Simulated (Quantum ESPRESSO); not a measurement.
# Ag (Silver): heat capacity C_V against temperature, fitted and tested on a withheld row

System: Ag (Silver), 1 Ag in the cell, space group Fm-3m. Cell as run: a = 2.829, b = 2.829, c = 2.829 Å, angles 60.0, 60.0, 60.0°, 1 atoms. From the study “Ag (Silver): phonons by linear response”.

Method: DFT LDA, scalar-relativistic, plane waves, JTH PAW pseudopotentials (Quantum ESPRESSO 7.5). Settings shared by all rows: cutoff 40 Ry, 16×16×16 k-mesh, Marzari-Vanderbilt occupations, smearing width 0.02 Ry, 4×4×4 q-mesh, acoustic sum rule “crystal”, DOS mesh 19×19×19. These are harmonic frequencies at zero temperature: anharmonic shifts and linewidths and thermal expansion are left out.

Harmonic thermodynamic functions per atom, summed over the density of states scaled to three modes an atom; melting is ignored.

Results; the value marked ? is withheld:

```
temperature (K)  heat capacity C_V (J/mol-atom/K)
              0                              0.00
             50                             10.56
            100                             19.27
            200                             23.30
            300                                 ?
            400                             24.52
            500                             24.67
            600                             24.75
            700                             24.80
            800                             24.84
            900                             24.86
           1000                             24.87
```

**Question.** What heat capacity C_V should the row at temperature = 300 K hold? Fit a suitable law to the other rows.

**Law.** At high temperature the harmonic heat capacity approaches 3R as C_V = 3R (1 − Θ²/20T² + b/T⁴), a parabola in 1/T², with Θ the second-moment Debye temperature. Only rows above 0.85 × 3R are used. In symbols, C_V = c0 + c1 w + c2 w², w = 10⁴/T², with heat capacity C_V in J/mol-atom/K.

**Fit.** Least squares on 8 rows gives c0 = 24.9413, c1 = -6.821 and c2 = 1.0228.

```
temperature (K)         w  computed     fit  computed − fit
            200      0.25     23.30  23.300           0.000
            400    0.0625     24.52  24.519           0.001
            500      0.04     24.67  24.670           0.000
            600  0.027778     24.75  24.753          -0.003
            700  0.020408     24.80  24.803          -0.003
            800  0.015625     24.84  24.835           0.005
            900  0.012346     24.86  24.857           0.003
           1000      0.01     24.87  24.873          -0.003
```

The intercept, 24.94, stands against 3R = 24.94 J/(mol K). From the linear term, Θ = √(−20 × 10⁴ c1 / c0) = 234 K.

**Prediction.** At temperature = 300 K, w = 0.11111, so the law predicts 24.196 J/mol-atom/K. The computed value is 24.19 J/mol-atom/K, within one unit of its last digit of the prediction. The row lies between fitted rows, so this is an interpolation. The miss is of the size of the rounding of the printed values.

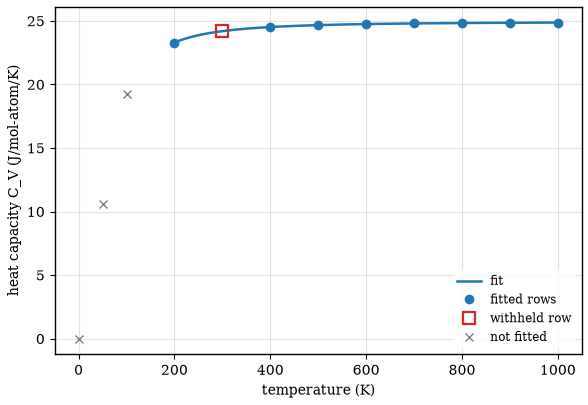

The rows, the fitted law and the withheld row.

Wall times in the study that this comes from, which may hold more runs than are used here (LDA, Ag, 1 atom, k-mesh 16×16×16, cutoff 40 Ry), on shared hosts:

| program | run | q-mesh | hardware | wall time |
| --- | --- | --- | --- | --- |
| Quantum ESPRESSO's pw.x | SCF | – | 4 MPI ranks of Arm Neoverse N1 | 6.5 s |
| Quantum ESPRESSO's ph.x | phonons by linear response | 4×4×4 | 4 MPI ranks of Arm Neoverse N1 | 22 min |
| Quantum ESPRESSO's matdyn.x | phonon density of states | 4×4×4 | 1 thread of Arm Neoverse N1 | 5.1 s |

Each time is that of one step. Some steps read the files of earlier runs, which need not all be listed here.

[Host names and launcher messages were left out of these logs when they were recorded.]

[Logs are printed without paths, hosts, clocks, repeated set-up lines and the standing remarks that a program may print on its own settings, such as how far it seeks lower states.]

[Hosts, paths, dates, database ids (printed as entryN), source tags and the programs' standing remarks are cut or masked in the printed files.]
